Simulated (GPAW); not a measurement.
# BeS: ε₂ on two meshes of k-points

BeS, cubic, space group F4̄3m (No. 216); a = 4.850 Å. Two runs with PBE in GPAW differ in the mesh of k-points. The plot shows ε₂, with Lorentzian lines of 0.30 eV full width. The finer run also keeps more bands (29 against 21), which lie too high to show in the plot.

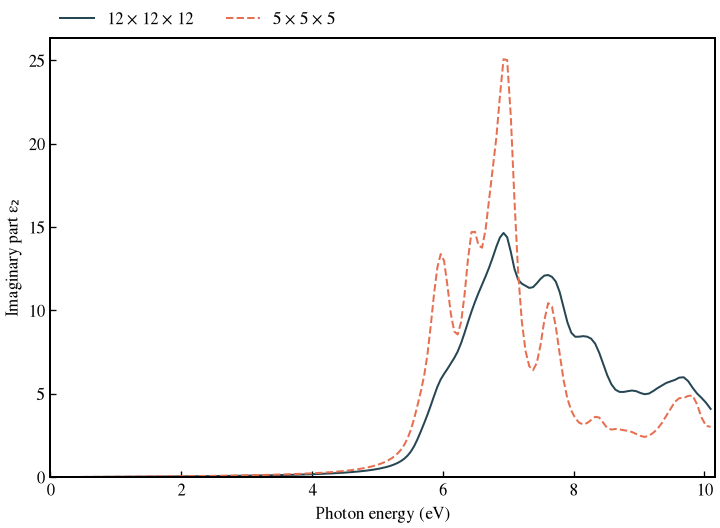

The two curves differ by up to 42 % of the tallest peak. The coarse mesh has peaks at 6.0 and 7.0 eV where the fine one gives less than two thirds of the height. With few points each transition shows as a line of its own, so such peaks belong largely to the sampling, not to the crystal.

Unless a measurement is named, the values are calculated.

Measured cost of this study's runs, whether or not they are used above (GPAW, PBE, BeS, 2 atoms, cutoff 500 eV), all on 1 thread of Arm Neoverse V2, shared host:

| run | k-mesh | local-field cutoff | wall time |
| --- | --- | --- | --- |
| SCF | 8×8×8 | – | 3.5 s |
| states at fixed density | 12×12×12 | – | 33 s |
| dielectric function | 12×12×12 | 60 eV | 3.7 s |
| states at fixed density | 5×5×5 | – | 3.3 s |
| dielectric function | 5×5×5 | 60 eV | 1.5 s |

Each time is that of one step. Some steps read the files of earlier runs, which need not all be listed here.
